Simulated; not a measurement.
# C2S3 (P2_1/c): band gap by G0W0 on PBE, part 2 of 2

How far does one-shot GW move the PBE gap of C2S3 (P2_1/c)?

PBE, then G0W0 on it, plane waves, PAW. Known limits of the many-body steps: not at the basis limit; coarse k mesh.

So far. Step 3 (Bands along the symmetry lines): The gap is indirect, with the least direct gap 0.017 eV higher.

### 4. One-shot GW

Now the one-shot GW correction: screening in the RPA, then the self-energy of the levels asked for. This step takes PAW set soft_1 files.

This step: G0W0 on PBE, plane waves, PAW; PAW set soft_1.

The input, input.yaml:

```yaml
crystal:
  lattice:
    - [5.805, 0.0, 0.0]
    - [0.0, 6.6377, 0.0]
    - [-3.5391430821, 0.0, 10.1819277854]
  atoms:
    - { symbol: C, position: [0.4275340412, 0.9956591813, 0.0389019337] }
    - { symbol: C, position: [0.5724659588, 0.4956591813, 0.4610980663] }
    - { symbol: C, position: [0.5724659588, 0.0043408187, 0.9610980663] }
    - { symbol: C, position: [0.4275340412, 0.5043408187, 0.5389019337] }
    - { symbol: C, position: [0.2857765633, 0.3123523348, 0.8947240389] }
    - { symbol: C, position: [0.7142234367, 0.8123523348, 0.6052759611] }
    - { symbol: C, position: [0.7142234367, 0.6876476652, 0.1052759611] }
    - { symbol: C, position: [0.2857765633, 0.1876476652, 0.3947240389] }
    - { symbol: S, position: [0.2143970329, 0.1860506622, 0.019479966] }
    - { symbol: S, position: [0.7856029671, 0.6860506622, 0.480520034] }
    - { symbol: S, position: [0.7856029671, 0.8139493378, 0.980520034] }
    - { symbol: S, position: [0.2143970329, 0.3139493378, 0.519479966] }
    - { symbol: S, position: [0.5239473935, 0.2046179098, 0.852551854] }
    - { symbol: S, position: [0.4760526065, 0.7046179098, 0.647448146] }
    - { symbol: S, position: [0.4760526065, 0.7953820902, 0.147448146] }
    - { symbol: S, position: [0.5239473935, 0.2953820902, 0.352551854] }
    - { symbol: S, position: [0.1369031152, 0.5137988273, 0.8191576789] }
    - { symbol: S, position: [0.8630968848, 0.0137988273, 0.6808423211] }
    - { symbol: S, position: [0.8630968848, 0.4862011727, 0.1808423211] }
    - { symbol: S, position: [0.1369031152, 0.9862011727, 0.3191576789] }
kpoints:
  mp_grid: { grid: [4, 2, 2] }
hamiltonian:
  xc: pbe
  pseudopotentials: { kind: paw, paw: { folder: soft_1 } }
scf:
  occupations: { method: fixed }
gw:
  n_empty_bands: 1027
  ecut_chi: 110.0
  qp_bands: [v4, c4]
  qp_kpoints: band_edges
  screening: { model: contour_deformation }
```

Run with:

```bash
$ dft run input.yaml --threads 2 --pin off --max-ram 92160MiB --backend cuda --events-out ev --progress --plain --runs-dir out --devices 1 --max-vram 13GiB
```

Numbers of over 12 decimals in the logs are rounded to 6 here.

What it wrote:

```text
GPUs: using 1 of 1 available (devices: 1).
[...]
GPU FFT provider: cuFFT
GPU libraries: cuBLAS 13.8.2, cuFFT 12.4.0, cuSOLVER 12.3.4
Crystal: 20 atoms, lattice volume = 392.328 Å³
Basis set: ecut = 420 eV, 7669 PW (Γ)
Bands: 72, of which v1, the nominal top of the filled ones, is band 52 counted from 1 (51 counted from 0)
Symmetry: 4 space group operations
[...]
k-points: 12 of 16
[...]
GPU buffer pool allocated for 135000 grid points (all kernels)
[...]
SCF iter   1: F=—  HF=-12831.854391 eV  |F-HF|=—  |Δ(HF+E_count)|=         —  Δρ=6.93e-2  dr2=2.35e1  ethr=3.10e-3  ⟨swp⟩=5.0  Hψ=3668  notcnv=0  defer=206
[...]
SCF iter  10: F=-12825.503343 eV  HF=-12825.503343 eV  |F-HF|=1.78e-8  |Δ(HF+E_count)|=   4.41e-7  Δρ=1.84e-6  dr2=1.93e-8  ethr=9.62e-11  ⟨swp⟩=15.5  Hψ=5089  notcnv=0
SCF 1 converged in 10 iterations: F = -12825.503343 eV  dr2 = 1.93e-8
[...]
the band table was solved once the SCF had ended and its energy, with any forces and stress, was formed, with the checks that follow a solve (3870 applications of the Hamiltonian). They found nothing against the state; the energy, forces and stress were not computed again (output.eigenvalues in the input reference)
[...]
G₀W₀ screening: q 1/12
[... further progress lines ...]
[...]
SCF converged after 10 iterations
Free energy (F): -12825.503343 eV
[...]
Internal energy: -12825.503343 eV  (E = F + TS)
E sigma→0 (E₀):  -12825.503343 eV
Fermi energy:    3.708623 eV
[...]
--- Band table (eV; the first three rows and the last of 12) ---
  k-point 0: bands = [... 48 lower, 2.9785, 3.2736, 3.3390, 3.5288, 5.3001, 5.9294, 6.0126, 6.0954, ... 16 higher]
  k-point 1: bands = [... 48 lower, 3.1309, 3.1309, 3.5064, 3.5064, 5.5712, 5.5712, 6.1759, 6.1759, ... 16 higher]
  k-point 2: bands = [... 48 lower, 3.2054, 3.2054, 3.4980, 3.4980, 5.7342, 5.7342, 6.0934, 6.0934, ... 16 higher]
  k-point 11: bands = [... 48 lower, 2.9506, 2.9506, 3.4785, 3.4785, 5.4818, 5.4818, 5.7379, 5.7379, ... 16 higher]
--- G₀W₀: contour deformation, 6 samples at zero and on the imaginary axis and 1 off it, 16 q-points, 1027 empty bands' worth ---
  eigenvalues of the whole cell's RPA ε∞ on this k-mesh (on a slab, of 1 + 4πα/V) = 4.1091, 4.6619, 5.0432; static W/v taken at q = 0 is 0.210326
  bands read: the sum over 1079 bands ends inside a degenerate multiplet in 8 slots, whose members it reads at an even weight; the widest, k=1: bands 1079 to 1080 (counted from 1) at 1/2 each
  gw.qp_kpoints: band_edges: 12 of 12 stored k-points solved, in 1 pass; an edge of the gap read off the rows below is read off those points alone
    ik  band        ε_KS         Σx   Σc(E_QP)       V_xc       Z   E_QP_lin       E_QP  E_QP is
     0    49      2.9785   -17.8130     2.1907   -14.9044  0.7118     2.2376     2.2606  root
     0    50      3.2736   -16.5125     1.4576   -14.4550  0.7267     2.6634     2.6737  root
     0    51      3.3390   -17.9736     2.0961   -15.1518  0.7225     2.5943     2.6134  root
     0    52      3.5288   -16.7323     1.3396   -14.7792  0.7312     2.9063     2.9155  root
     0    53      5.3001    -9.7577    -3.3437   -13.7161  0.7375     5.9237     5.9146  root
     0    54      5.9294   -10.1356    -3.7509   -14.5535  0.7172     6.6145     6.5963  root
     0    55      6.0126    -9.6836    -3.9344   -14.3113  0.7262     6.7254     6.7059  root
     0    56      6.0954   -10.0876    -3.7577   -14.4859  0.7292     6.7528     6.7361  root
     1    49      3.1309   -17.9361     2.2769   -14.9042  0.7177     2.3526     2.3759  root
     1    50      3.1309   -17.9361     2.2769   -14.9042  0.7177     2.3526     2.3759  root
     1    51      3.5064   -16.7480     1.3628   -14.7853  0.7295     2.8974     2.9065  root
     1    52      3.5064   -16.7480     1.3628   -14.7853  0.7295     2.8974     2.9065  root
     1    53      5.5712   -10.0112    -3.4713   -14.1077  0.7323     6.2077     6.1964  root
     1    54      5.5712   -10.0112    -3.4713   -14.1077  0.7323     6.2077     6.1964  root
     1    55      6.1759   -10.0181    -3.9052   -14.5881  0.7164     6.8637     6.8408  root
     1    56      6.1759   -10.0181    -3.9052   -14.5881  0.7164     6.8637     6.8408  root
     2    49      3.2054   -18.0437     2.3200   -14.9651  0.7174     2.4241     2.4468  root
     2    50      3.2054   -18.0437     2.3200   -14.9651  0.7174     2.4241     2.4468  root
     2    51      3.4980   -16.5274     1.3747   -14.5312  0.7282     2.8666     2.8766  root
     2    52      3.4980   -16.5274     1.3747   -14.5312  0.7282     2.8666     2.8766  root
     2    53      5.7342   -10.0375    -3.6048   -14.3021  0.7269     6.4082     6.3940  root
     2    54      5.7342   -10.0375    -3.6048   -14.3021  0.7269     6.4082     6.3940  root
     2    55      6.0934   -10.1164    -3.7842   -14.5364  0.7225     6.7469     6.7291  root
     2    56      6.0934   -10.1164    -3.7842   -14.5364  0.7225     6.7469     6.7291  root
     3    49      3.0807   -17.8308     2.3490   -14.7275  0.7135     2.3018     2.3264  root
     3    50      3.0807   -17.8308     2.3490   -14.7275  0.7135     2.3018     2.3264  root
     3    51      3.4726   -16.4859     1.3831   -14.4775  0.7283     2.8371     2.8474  root
     3    52      3.4726   -16.4859     1.3831   -14.4775  0.7283     2.8371     2.8474  root
     3    53      5.7170    -9.9194    -3.5749   -14.1393  0.7298     6.3749     6.3620  root
     3    54      5.7170    -9.9194    -3.5749   -14.1393  0.7298     6.3749     6.3620  root
     3    55      6.0490    -9.9081    -3.8156   -14.3705  0.7248     6.7133     6.6958  root
     3    56      6.0490    -9.9081    -3.8156   -14.3705  0.7248     6.7133     6.6958  root
     4    49      3.0548   -17.6702     2.3204   -14.5954  0.7140     2.2752     2.3003  root
     4    50      3.1372   -17.8724     2.2231   -14.9045  0.7179     2.3698     2.3925  root
     4    51      3.3613   -16.7527     1.4400   -14.6945  0.7287     2.7328     2.7432  root
     4    52      3.5475   -16.7333     1.3127   -14.8333  0.7302     2.9518     2.9603  root
     4    53      5.3485    -9.7350    -3.4058   -13.7606  0.7359     5.9779     5.9682  root
     4    54      5.7210    -9.8227    -3.6359   -14.1092  0.7286     6.3852     6.3717  root
     4    55      5.7546    -9.4784    -3.8009   -13.9530  0.7324     6.4431     6.4283  root
     4    56      5.8976    -9.9294    -3.6684   -14.2239  0.7330     6.5368     6.5237  root
[...]
10    53      5.3920    -9.2964    -3.5362   -13.4476  0.7400     6.0165     6.0069  root
    10    54      5.3920    -9.2964    -3.5362   -13.4476  0.7400     6.0165     6.0069  root
    10    55      5.8883   -10.1055    -3.6891   -14.4534  0.7243     6.5630     6.5471  root
    10    56      5.8883   -10.1055    -3.6891   -14.4534  0.7243     6.5630     6.5471  root
    11    49      2.9506   -17.7896     2.4131   -14.6220  0.7102     2.1692     2.1961  root
    11    50      2.9506   -17.7896     2.4131   -14.6220  0.7102     2.1692     2.1961  root
    11    51      3.4785   -16.7176     1.4083   -14.6814  0.7287     2.8404     2.8507  root
    11    52      3.4785   -16.7176     1.4083   -14.6814  0.7287     2.8404     2.8507  root
    11    53      5.4818    -9.4394    -3.5510   -13.5983  0.7373     6.0996     6.0896  root
    11    54      5.4818    -9.4394    -3.5510   -13.5983  0.7373     6.0996     6.0896  root
    11    55      5.7379    -9.7125    -3.6541   -14.0239  0.7316     6.4087     6.3952  root
    11    56      5.7379    -9.7125    -3.6541   -14.0239  0.7316     6.4087     6.3952  root
```

Elapsed: 74 s, on 1 × NVIDIA H100 80GB HBM3 (shared by 6 runs) with 2 threads of AMD EPYC 7R13 (Zen 3), shared host; peak memory 4.6 GiB.

This step gave:

- bands summed: 1079
- RPA ε∞ on this mesh (eigenvalues): 4.109, 4.662, 5.043
- plane waves in the screening matrix: 1033
- q-points in the mesh: 16
- G0W0 gap on the mesh: 2.804 eV
- k of the valence top: -0.5, 0, 0
- k of the conduction bottom: 0, 0, 0
- starting gap on the mesh: 1.591 eV
- Z at the valence top: 0.7318
- Z at the conduction bottom: 0.7375
- least direct G0W0 gap on the computed points: 2.842 eV

The gap on the mesh goes from 1.59 eV to 2.80 eV, a correction of +1.21 eV. Between the two edge states, bare exchange in place of the xc potential would open the gap by 5.83 eV, and correlation takes back 4.61 eV.

Limits: finite bands, cutoff and mesh; coarse k mesh. v1 is the top filled band, c1 the lowest empty one. Levels before and after the correction, in eV, zero at the valence-band top of each column:

```csv
,conduction bottom,valence top
Kohn-Sham,1.59,0.00
G0W0,2.80,0.00
```

```csv
,level,occupation,energy (eV)
Kohn-Sham,Γ v3,2,-0.435
Kohn-Sham,Γ v2,2,-0.370
Kohn-Sham,Γ v1,2,-0.180
Kohn-Sham,Γ c1,0,1.591
Kohn-Sham,Γ c2,0,2.221
Kohn-Sham,Γ c3,0,2.304
Kohn-Sham,(-0.5 0 0) v3,2,-0.636
Kohn-Sham,(-0.5 0 0) v2,2,-0.510
Kohn-Sham,(-0.5 0 0) v1,2,0.000
Kohn-Sham,(-0.5 0 0) c1,0,1.618
Kohn-Sham,(-0.5 0 0) c2,0,1.812
Kohn-Sham,(-0.5 0 0) c3,0,1.888
G0W0,Γ v3,2,-0.437
G0W0,Γ v2,2,-0.497
G0W0,Γ v1,2,-0.195
G0W0,Γ c1,0,2.804
G0W0,Γ c2,0,3.485
G0W0,Γ c3,0,3.595
G0W0,(-0.5 0 0) v3,2,-0.658
G0W0,(-0.5 0 0) v2,2,-0.652
G0W0,(-0.5 0 0) v1,2,0.000
G0W0,(-0.5 0 0) c1,0,2.842
G0W0,(-0.5 0 0) c2,0,3.016
G0W0,(-0.5 0 0) c3,0,3.129
```

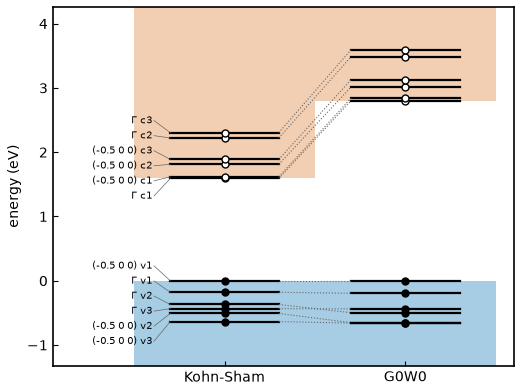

Levels before and after the correction. Shaded: valence and conduction bands. Filled marks are occupied levels, open marks empty ones.

The parts of the quasiparticle energy at the two band edges (eV; QP = start + Σx + Σc − Vxc):

```csv
run,edge,start,Σx,Σc,Vxc,Z,QP
G0W0,valence top,3.71,-16.89,1.27,-15.02,0.73,3.11
G0W0,conduction bottom,5.30,-9.76,-3.34,-13.72,0.74,5.91
```

### 5. Results

```
PBE gap              : 1.59 eV, indirect (only 17 meV under the direct gap)
G0W0 gap on the mesh : 2.80 eV, from k = (-0.500, 0.000, 0.000) to k = Γ
GW settings          : 4×2×2 mesh, 1027 empty bands, screening to 110 eV, PAW set soft_1 files
known limits         : not at the basis limit; coarse k mesh
```

In words: The correction moves the gap on the mesh from 1.59 eV to 2.80 eV (+1.21 eV): the valence edge shifts by −0.60 eV and the conduction edge by +0.61 eV on the run's own scale. Z is 0.73 and 0.74 at the edges, as usual for well-defined quasiparticles. The GW step took 74 s, about 4.7 times the 16 s of the PBE step. Bands and cutoff are finite, so the gap is not at the basis limit. The miss can reach some tenths of an eV and take either sign; the mesh is an error of its own. The 4×2×2 mesh is coarse for this cell (its supercell is 13 Å along the shortest edge). The RPA ε∞ on it, from the PBE start, is 4.11, 4.66 and 5.04; such meshes misread the long-range screening, most where the gap is narrow.

[Paths, hosts, dates, memory and timing lines, banners, echoed tables and standing remarks are left out of the program output.]

[Logs are printed without paths, hosts, clocks, repeated set-up lines and the standing remarks that a program may print on its own settings, such as how far it seeks lower states.]

[Runs of the session that timed out or met a known fault of the program may be left out.]

[Cells called generated may have been cut or substituted from an entry of the Crystallography Open Database or the Materials Project.]

[Hosts, paths, dates, database ids (printed as entryN), source tags and the programs' standing remarks are cut or masked in the printed files.]
